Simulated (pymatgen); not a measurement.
# From the angles of a powder pattern to the lattice

The plot shows the powder lines of a cubic crystal, for Mo Kα₁ radiation (0.7093 Å). The first six lines stand at 2θ = 12.94°, 21.21°, 24.92°, 30.17°, 32.95° and 37.17°. What is the lattice, and how long is the edge of its cell?

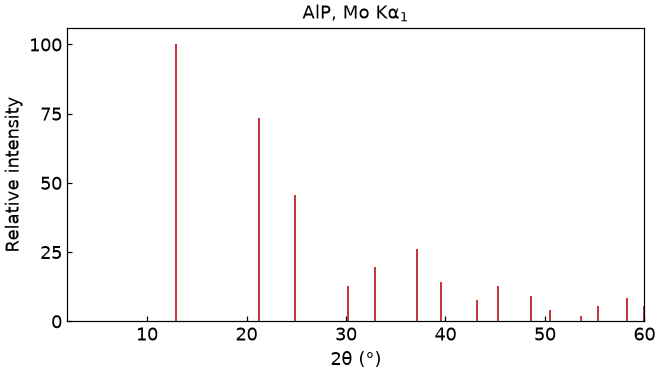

## Working

For a cubic cell sin² θ = λ²(h² + k² + l²)/(4a²), so the values of sin² θ stand to each other as sums of three squares. Divided by the first they become whole only when multiplied by 3:

| 2θ (°) | sin² θ | ratio to the first | × 3 | hkl | a (Å) |
| --- | --- | --- | --- | --- | --- |
| 12.94 | 0.01270 | 1.000 | 3 | 111 | 5.451 |
| 21.21 | 0.03387 | 2.667 | 8 | 220 | 5.451 |
| 24.92 | 0.04655 | 3.666 | 11 | 311 | 5.452 |
| 30.17 | 0.06773 | 5.334 | 16 | 400 | 5.451 |
| 32.95 | 0.08043 | 6.334 | 19 | 331 | 5.451 |
| 37.17 | 0.10158 | 8.000 | 24 | 422 | 5.451 |

The sums 3, 8, 11, 16, 19, 24 belong to indices that are all even or all odd ((111), (220), (311), (400), (331), (422)), which marks a face-centred lattice. Each line then gives a = λ√(h² + k² + l²)/(2 sin θ); the mean is 5.451 Å. The pattern is a simulation for AlP, whose cell in it measures 5.451 Å. Lines under 0.5 % of the strongest are left out.

The run (pymatgen, X-ray powder pattern, AlP) took 2.1 s on 1 thread of Arm Neoverse N1, shared host.
